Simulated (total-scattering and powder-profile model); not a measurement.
# MgTi₂O₄: how vibrations blur the distances

MgTi₂O₄ (space group P4₁2₁2, No. 92); a = 6.009 Å and c = 8.489 Å (computed by DFT). G(r) was computed for X-rays from the same positions with three strengths of thermal motion, and cut at Q = 30 Å⁻¹.

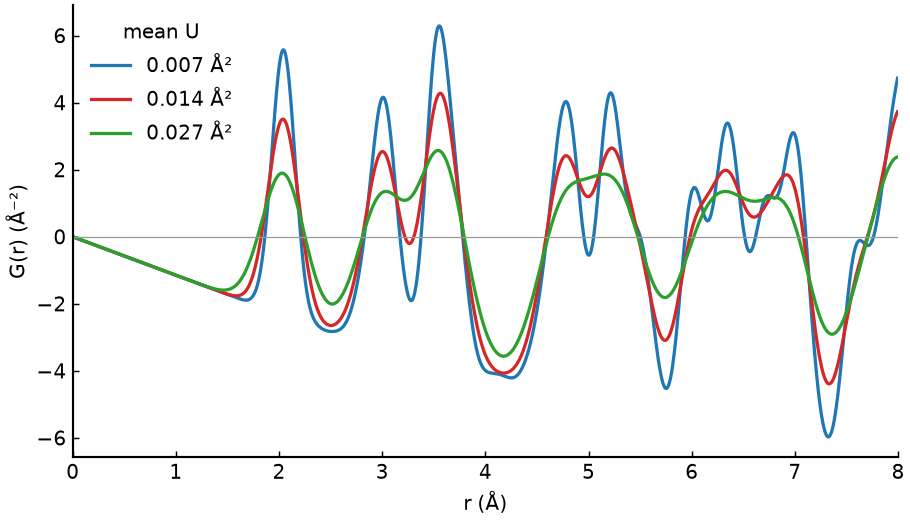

The highest peak shown, at 3.55 Å, sinks from 6.3 to 2.6 Å⁻² as the mean square displacement of the atoms (along one direction) goes from 0.007 to 0.027 Å². A pair's distance spreads by the displacements of both atoms, so its peak has the variance Uᵢ + Uⱼ; the number of pairs, and with it the area, stays. The model lets near neighbours move partly together, which keeps the first peaks sharper than the far ones.
